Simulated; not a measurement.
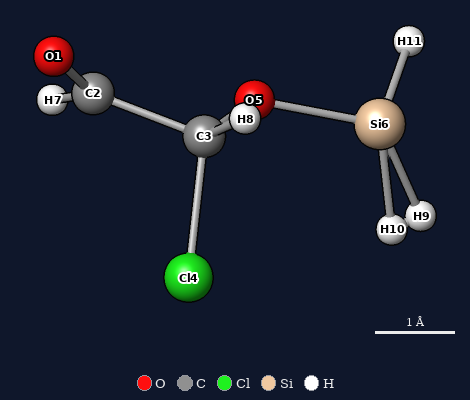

Figure 1. The input geometry (ball-and-stick view, seen at a tilt; atoms are numbered from 1 in the order of the input).

## Single-point calculation, with input and output: C$_{2}$H$_{5}$ClO$_{2}$Si

- system: C$_{2}$H$_{5}$ClO$_{2}$Si
- method: RKS SVWN5/STO-3G

Some settings of this run were made unusual or wrong on purpose. The geometry comes from this level: PBE0-D4/def2-TZVP.

### Input
```yaml
crystal:
  periodic: [false, false, false]
  atoms:
    - {symbol: O, position_ang: [0.147206, -3.056210, -0.137051]}
    - {symbol: C, position_ang: [-0.428625, -2.026377, -0.321461]}
    - {symbol: C, position_ang: [0.270971, -0.680547, -0.349086]}
    - {symbol: Cl, position_ang: [0.313343, -0.218601, -2.101077]}
    - {symbol: O, position_ang: [-0.442714, 0.209731, 0.399581]}
    - {symbol: Si, position_ang: [0.012710, 1.788029, 0.690758]}
    - {symbol: H, position_ang: [-1.522543, -1.959685, -0.486020]}
    - {symbol: H, position_ang: [1.316223, -0.776361, -0.045282]}
    - {symbol: H, position_ang: [-0.275969, 2.953375, -0.162224]}
    - {symbol: H, position_ang: [-0.325969, 2.653375, -0.462224]}
    - {symbol: H, position_ang: [-0.751996, 2.187403, 1.891014]}
basis:
  gaussian: {orbitals: STO-3G, point_charges: [{charge: 0.50, position_ang: [4.788, 0.783, 0.620]}]}
hamiltonian: {xc: {name: SVWN5}}
accuracy: high
```

Machine: 4 threads of Arm Neoverse V1, 23 GiB of memory available, shared host.

Launch command:
```bash
dft run in.yaml --threads 4 --pin off --events-out ev --progress --plain --max-ram 10444MiB
```

### The program's output
```
Functional definition: SVWN5
  name "SVWN5"
  cite "Dirac, Proc. Camb. Phil. Soc. 26, 376 (1930) doi:10.1017/S0305004100016108"
  cite "Slater, Phys. Rev. 81, 385 (1951) doi:10.1103/PhysRev.81.385"
  cite "Vosko, Wilk & Nusair, Can. J. Phys. 58, 1200 (1980) doi:10.1139/p80-159"
  exchange = slater_x
  correlation = vwn5_c
904 factors; integrals over basis functions are off by at most 2.5e-8 eV
mean field evaluation 1: about -26200.0446 eV, gradient 3.0e1 eV
mean field evaluation 2: about -26189.8768 eV, gradient 7.2e1 eV
mean field evaluation 4: about -26202.8829 eV, gradient 4.4e0 eV
mean field evaluation 8: about -26202.8369 eV, gradient 2.0e-1 eV
mean field evaluation 16: about -26202.8372 eV, gradient 8.7e-6 eV
mean field -26202.83716589 eV, -962.9365049256 hartree, gradient 7.4e-8 eV, S^2 0.000000; 0 other end points of the search recorded, 0 dependent functions left out
reference -26202.83716821 eV, -962.9365050109 hartree; 32, 32 occupied and 11, 11 virtual orbitals, 904 factors
Total energy: -26202.83716821 eV, -962.9365050109 hartree
```

### What the run reported

| quantity | value |
| --- | --- |
| outcome | converged |
| total energy | −26202.8372 eV |
| SCF solution under orbital rotations | stable |
| wall time | 0.9 s (CPU time 3.1 s) |
| peak memory | 0.54 GiB |

### What went wrong

The input was spoiled on purpose: two atoms are placed far too close. The run converged all the same; its numbers are those of the faulty input and shouldn't be used.
